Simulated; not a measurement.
**Single-point calculation of GeSe2**

The run: single-point calculation of GeSe2 (I-42d, 12 atoms in the cell). Method and program: DFT PBE, scalar-relativistic, plane waves, PAW, no spin polarisation.

The structure derives from a Materials Project entry. It belongs to a series of runs on one base structure; here: the same crystal in its conventional cell. Figures and captions count atoms from 1; the log counts them from 0 in places.

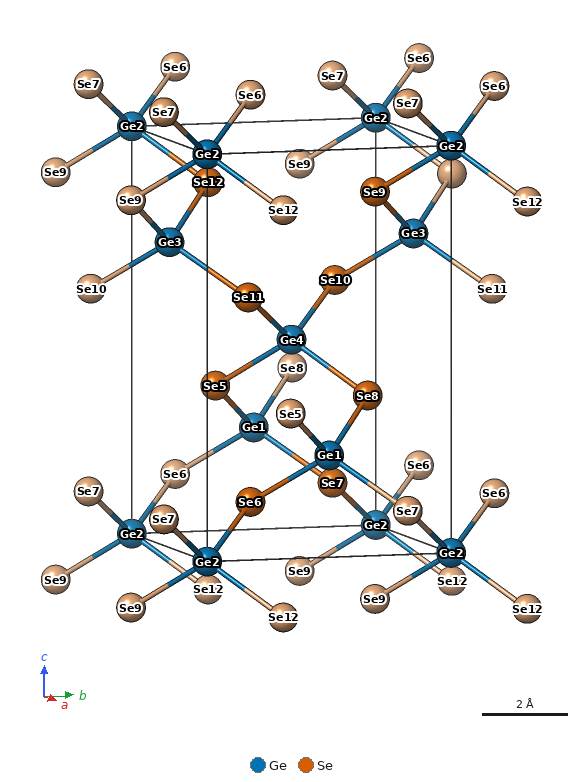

*The structure as given in the input (ball-and-stick view of the cell of the calculation, seen slightly off an axis; neighbours outside the cell are drawn fainter; atoms are numbered from 1 in the order of the input).*

The input:
```yaml
crystal:
  lattice:
    - [6.0424239669, 0.0, 0.0]
    - [0.0, 6.0424239669, 0.0]
    - [0.0, 0.0, 9.7028459313]
  atoms:
    - { symbol: Ge, position: [0.0, 0.5, 0.25] }
    - { symbol: Ge, position: [0.0, 0.0, 0.0] }
    - { symbol: Ge, position: [0.5, 0.0, 0.75] }
    - { symbol: Ge, position: [0.5, 0.5, 0.5] }
    - { symbol: Se, position: [0.25, 0.2650250775, 0.375] }
    - { symbol: Se, position: [0.7650250775, 0.25, 0.125] }
    - { symbol: Se, position: [0.2349749225, 0.75, 0.125] }
    - { symbol: Se, position: [0.75, 0.7349749225, 0.375] }
    - { symbol: Se, position: [0.75, 0.7650250775, 0.875] }
    - { symbol: Se, position: [0.2650250775, 0.75, 0.625] }
    - { symbol: Se, position: [0.7349749225, 0.25, 0.625] }
    - { symbol: Se, position: [0.25, 0.2349749225, 0.875] }
basis:
  ecutwfc: 420
kpoints:
  mp_grid: { grid: [6, 6, 4] }
hamiltonian:
  xc: pbe
scf:
  occupations: { method: gaussian, width: 0.02 }
output:
  forces: true
  stress: true
  eigenvalues: true
```

Launched with:
```bash
dft run input.yaml --threads 1 --pin off --max-ram 2560MiB --backend cpu --events-out ev --progress --plain --runs-dir out
```

The program's output:
```
Engine: dft, x86_64-unknown-linux-gnu
Pseudopotentials: kind: paw
Pseudopotential: Ge, paw, valence charge 14, recommended cutoff 420 eV (normal), Ge.paw
Pseudopotential: Se, paw, valence charge 16, recommended cutoff 420 eV (normal), Se.paw
Functional definition: PBE
  parameter kappa = 0.804
  parameter beta = 0.06672455060314922
  exchange = pbe_x(kappa = kappa, mu = beta*pi^2/3)
  correlation = pbe_c(beta = beta)
Crystal: 12 atoms, lattice volume = 354.260 Å³
Basis set: ecut = 420 eV, 6917 PW (Γ), exchange–correlation on 90×90×144 points (8 copies of the dense FFT grid, shifted against one another)
Bands: 111, of which v1, the nominal top of the filled ones, is band 92 counted from 1 (91 counted from 0)
Symmetry: 16 space group operations
Space group: I-42d (ITA 122), of the structure as read, at distance tolerance 7.1e-5 Å
k-points: 30 of 144 (time reversal used)
Non-local potential: Ge, projectors of the file, l = 0: 2, l = 1: 2, l = 2: 3, l = 3: 1
Non-local potential: Se, projectors of the file, l = 0: 2, l = 1: 2, l = 2: 3, l = 3: 1
PAW form: soft (Blöchl's): semilocal exchange-correlation on the pseudo side does not see the compensation charge
PAW one-centre angular grid: Ge, 590 points (default); XC on 64 Gauss nodes
PAW one-centre angular grid: Se, 590 points (default); XC on 64 Gauss nodes
Initial density: superposition of atomic densities (neutral atoms: chi_scale 0, normalization atom), corrected by the library's trained network
Initial wavefunctions: pseudopotential atomic-orbital guess
Functional: x = pbe(κ = 0.804, μ = 0.2195149727645171), c = pbe(β = 0.06672455060314922)
SCF iter   1: F=—  HF=-60935.662276 eV  |F-HF|=—  |Δ(HF+E_count)|=         —  Δρ=1.06e-3  dr2=3.55e-3  ethr=1.77e-3  ⟨swp⟩=6.0  Hψ=11943  notcnv=0  defer=30
preconditioner: auto → Resta (q_TF=auto, 2.446 Å⁻¹)  ε∞=3.5  [insulator: Δε(μ)=1.629 eV  Ē_g=9.925 eV  σ=0.020 eV  W_gap=1.00  n_scr=98 (ndim 8)  ℏωp=15.8 eV  f_vac=0.170  D(μ)=0.00/eV (n_scr^D=0)  ε∞_Penn≈3.5]
SCF iter   2: F=—  HF=-60935.660976 eV  |F-HF|=—  |Δ(HF+E_count)|=   1.30e-3  Δρ=6.56e-4  dr2=9.74e-4  ethr=1.93e-6  ⟨swp⟩=2.0  Hψ=5536  notcnv=0  defer=432
SCF iter   3: F=—  HF=-60935.661465 eV  |F-HF|=—  |Δ(HF+E_count)|=   4.89e-4  Δρ=2.70e-4  dr2=1.91e-4  ethr=5.29e-7  ⟨swp⟩=2.0  Hψ=4456  notcnv=0  defer=282
automatic band count: iteration 3 solves 106 bands in place of 111: the levels show a gap, and the empty bands left out lie too high to hold charge; the band table lists the bands solved (type scf.n_extra_bands for more)
SCF iter   4: F=—  HF=-60935.661813 eV  |F-HF|=—  |Δ(HF+E_count)|=   3.48e-4  Δρ=8.43e-5  dr2=2.30e-5  ethr=1.04e-7  ⟨swp⟩=2.0  Hψ=3856  notcnv=0  defer=282
SCF iter   5: F=—  HF=-60935.661862 eV  |F-HF|=—  |Δ(HF+E_count)|=   4.84e-5  Δρ=3.09e-5  dr2=2.64e-6  ethr=1.25e-8  ⟨swp⟩=2.0  Hψ=4456  notcnv=0  defer=282
SCF iter   6: F=—  HF=-60935.661861 eV  |F-HF|=—  |Δ(HF+E_count)|=   3.27e-7  Δρ=9.54e-6  dr2=3.81e-7  ethr=1.43e-9  ⟨swp⟩=2.0  Hψ=5656  notcnv=0  defer=282
SCF iter   7: F=-60935.661862 eV  HF=-60935.661861 eV  |F-HF|=6.68e-8  |Δ(HF+E_count)|=   1.61e-7  Δρ=3.00e-6  dr2=3.97e-8  ethr=5.43e-11  ⟨swp⟩=8.7  Hψ=13741  notcnv=0
SCF 1 converged in 7 iterations: F = -60935.661862 eV  dr2 = 3.97e-8
  greatest PAW one-centre occupation: 1.000 electrons in one spin orbital (limit 2), on the Se atom at site 10 (counted from 0), in its partial waves of l = 2
SCF converged after 7 iterations
Free energy (F): -60935.661862 eV
Harris-Foulkes:  -60935.661861 eV  (|F-HF|=6.68e-8)
Internal energy: -60935.661862 eV  (E = F + TS)
E sigma→0 (E₀):  -60935.661862 eV
Fermi energy:    5.747494 eV
--- Per-component energies (eV) ---
  E_band       = -4169.816440
  E_kinetic    = 1382.077160
  E_local      = -33444.181787  (includes V_loc(G=0)·N_el)
  E_nonlocal   = -3086.411365
  E_hartree    = 15760.291909
  E_xc         = -1129.354297
  E_vxc        = -1034.678923  (∫ρ·V_xc dr)
  E_paw        = -23374.126677  (= ΣΔE_a)
  E_vpaw       = 492.783150  (= ΣTr[D̂ρ^β])
  E_aug_tail   = -0.003367  (compensation charges beyond the density's cutoff)
  E_ewald      = -17043.953439
  E_smearing   = -0.000000  (= −TS)
  E_closure    = 0.000000  (closes the sum)
  Σ components = -60935.661862   (vs F -60935.661862, Δ=0.00e0)
--- Forces (eV/Å), atoms counted from 1 ---
  atom   1  Ge     0.00000000     0.00000000    -0.00000000
  atom   2  Ge     0.00000000    -0.00000000    -0.00000000
  atom   3  Ge     0.00000000     0.00000000    -0.00000000
  atom   4  Ge     0.00000000    -0.00000000    -0.00000000
  atom   5  Se     0.00000000     0.00361051    -0.00000000
  atom   6  Se     0.00361051     0.00000000     0.00000000
  atom   7  Se    -0.00361051     0.00000000    -0.00000000
  atom   8  Se     0.00000000    -0.00361051     0.00000000
  atom   9  Se     0.00000000     0.00361051    -0.00000000
  atom  10  Se     0.00361051     0.00000000     0.00000000
  atom  11  Se    -0.00361051     0.00000000    -0.00000000
  atom  12  Se     0.00000000    -0.00361051     0.00000000
  max |Σ_I F_I| component: 2.52e-17 eV/Å
--- Stress (GPa, compression-positive) ---
        0.026779       0.000000       0.000000
        0.000000       0.026779      -0.000000
        0.000000      -0.000000      -0.043266
  P = ⅓ Tr σ = 0.0034 GPa (0.034 kbar)
--- Band table (eV; the first three rows and the last of 30) ---
  k-point 0: bands = ["-42.0950", "-42.0949", "-42.0949", "-42.0948", "-42.0948", "-42.0948", "-42.0948", "-42.0946", "-42.0942", "-42.0940", "-42.0940", "-42.0939", "-42.0939", "-42.0939", "-42.0938", "-42.0938", "-41.9443", "-41.9441", "-41.9441", "-41.9441", "-41.9441", "-41.9441", "-41.9441", "-41.9440", "-41.8885", "-41.8885", "-41.8885", "-41.8885", "-41.8884", "-41.8884", "-41.8884", "-41.8884", "-41.8572", "-41.8572", "-41.8572", "-41.8572", "-41.8572", "-41.8572", "-41.8572", "-41.8572", "-19.7150", "-19.7098", "-19.7098", "-19.7085", "-19.7085", "-19.7072", "-19.7072", "-19.7047", "-19.6959", "-19.6959", "-19.6946", "-19.6946", "-19.6782", "-19.6770", "-19.6770", "-19.6765", "-19.6748", "-19.6740", "-19.6740", "-19.6722", "-8.9027", "-8.0742", "-8.0742", "-7.1852", "-7.1852", "-7.1339", "-7.1339", "-6.7901", "-3.9111", "-2.4470", "-2.4470", "-0.8700", "0.6640", "0.6640", "1.3713", "1.3713", "1.4882", "1.8647", "2.8005", "2.8005", "2.9274", "2.9274", "3.1704", "3.1704", "3.2611", "3.2611", "3.3298", "4.5643", "4.5643", "4.5886", "4.5886", "4.9330", "6.5621", "6.5621", "6.6066", "7.4167", "7.7197", "7.9692", "7.9692", "9.3036", "9.3036", "9.4843", "9.4843", "9.8674", "11.4928", "11.5715"]
  k-point 1: bands = ["-42.0950", "-42.0950", "-42.0948", "-42.0948", "-42.0948", "-42.0948", "-42.0948", "-42.0947", "-42.0942", "-42.0941", "-42.0940", "-42.0939", "-42.0939", "-42.0939", "-42.0938", "-42.0938", "-41.9443", "-41.9442", "-41.9441", "-41.9441", "-41.9441", "-41.9441", "-41.9441", "-41.9440", "-41.8885", "-41.8885", "-41.8885", "-41.8885", "-41.8884", "-41.8884", "-41.8884", "-41.8884", "-41.8572", "-41.8572", "-41.8572", "-41.8572", "-41.8572", "-41.8572", "-41.8572", "-41.8572", "-19.7146", "-19.7118", "-19.7083", "-19.7083", "-19.7078", "-19.7074", "-19.7074", "-19.7051", "-19.6957", "-19.6957", "-19.6948", "-19.6948", "-19.6782", "-19.6776", "-19.6763", "-19.6762", "-19.6750", "-19.6748", "-19.6732", "-19.6723", "-8.8472", "-8.4203", "-7.6727", "-7.1778", "-7.1778", "-7.1416", "-7.1416", "-6.9272", "-3.7669", "-2.9444", "-1.9446", "-1.0503", "0.7448", "0.7448", "1.2321", "1.2321", "1.7070", "1.9501", "2.5085", "2.6684", "3.0472", "3.0472", "3.1513", "3.2676", "3.2676", "3.2802", "3.4761", "4.5056", "4.5056", "4.5311", "4.5311", "4.6091", "6.6216", "6.7930", "6.8180", "7.3538", "7.9454", "8.2034", "8.2034", "9.1054", "9.1598", "9.1598", "9.5248", "9.5919", "11.4838", "11.4838"]
  k-point 2: bands = ["-42.0950", "-42.0950", "-42.0948", "-42.0948", "-42.0948", "-42.0948", "-42.0947", "-42.0947", "-42.0941", "-42.0941", "-42.0939", "-42.0939", "-42.0939", "-42.0939", "-42.0939", "-42.0939", "-41.9442", "-41.9442", "-41.9441", "-41.9441", "-41.9441", "-41.9441", "-41.9441", "-41.9441", "-41.8885", "-41.8885", "-41.8885", "-41.8885", "-41.8884", "-41.8884", "-41.8884", "-41.8884", "-41.8572", "-41.8572", "-41.8572", "-41.8572", "-41.8572", "-41.8572", "-41.8572", "-41.8572", "-19.7135", "-19.7135", "-19.7079", "-19.7079", "-19.7079", "-19.7079", "-19.7062", "-19.7062", "-19.6952", "-19.6952", "-19.6952", "-19.6952", "-19.6780", "-19.6780", "-19.6756", "-19.6756", "-19.6756", "-19.6756", "-19.6727", "-19.6727", "-8.6835", "-8.6835", "-7.2627", "-7.2627", "-7.1598", "-7.1598", "-7.1598", "-7.1598", "-3.4068", "-3.4068", "-1.4597", "-1.4597", "0.9627", "0.9627", "0.9627", "0.9627", "2.1852", "2.1852", "2.1943", "2.1943", "3.1919", "3.1919", "3.2205", "3.2205", "3.2205", "3.2205", "4.0165", "4.0165", "4.4581", "4.4581", "4.4581", "4.4581", "6.8501", "6.8501", "7.1496", "7.1496", "8.4979", "8.4979", "8.7229", "8.7229", "8.7229", "8.7229", "9.4112", "9.4112", "11.3971", "11.3971"]
  k-point 29: bands = ["-42.0949", "-42.0949", "-42.0949", "-42.0949", "-42.0947", "-42.0947", "-42.0947", "-42.0947", "-42.0940", "-42.0940", "-42.0940", "-42.0940", "-42.0939", "-42.0939", "-42.0939", "-42.0939", "-41.9441", "-41.9441", "-41.9441", "-41.9441", "-41.9441", "-41.9441", "-41.9441", "-41.9441", "-41.8885", "-41.8885", "-41.8885", "-41.8885", "-41.8884", "-41.8884", "-41.8884", "-41.8884", "-41.8573", "-41.8573", "-41.8573", "-41.8573", "-41.8571", "-41.8571", "-41.8571", "-41.8571", "-19.7121", "-19.7121", "-19.7121", "-19.7121", "-19.7016", "-19.7016", "-19.7016", "-19.7016", "-19.6999", "-19.6999", "-19.6999", "-19.6999", "-19.6765", "-19.6765", "-19.6765", "-19.6765", "-19.6738", "-19.6738", "-19.6738", "-19.6738", "-8.0740", "-8.0740", "-8.0740", "-8.0740", "-7.1515", "-7.1515", "-7.1515", "-7.1515", "-2.5375", "-2.5375", "-2.5375", "-2.5375", "1.0816", "1.0816", "1.0816", "1.0816", "2.5865", "2.5865", "2.5865", "2.5865", "2.5879", "2.5879", "2.5879", "2.5879", "4.3487", "4.3487", "4.3487", "4.3487", "4.3795", "4.3795", "4.3795", "4.3795", "6.9527", "6.9527", "6.9527", "6.9527", "8.6409", "8.6409", "8.6409", "8.6409", "9.8553", "9.8553", "9.8553", "9.8553", "10.1010", "10.1010"]
```

Key numbers:

```json
{"quantity": "outcome", "value": "converged"}
{"quantity": "space group (tolerance 0.01 Å)", "value": "I-42d (122)"}
{"quantity": "electrons treated", "value": "184"}
{"quantity": "free energy", "value": "−60935.6619 eV"}
{"quantity": "Fermi energy", "value": "5.747 eV"}
{"quantity": "gap on the k-point mesh", "value": "1.63 eV"}
{"quantity": "pressure", "value": "0.00 GPa"}
{"quantity": "largest force (length of the vector)", "value": "0.004 eV/Å"}
{"quantity": "hardware", "value": "1 thread of Intel Xeon (Granite Rapids), 32 GiB of memory available, shared host"}
{"quantity": "wall time", "value": "39 s"}
{"quantity": "peak memory", "value": "1.1 GiB"}
```
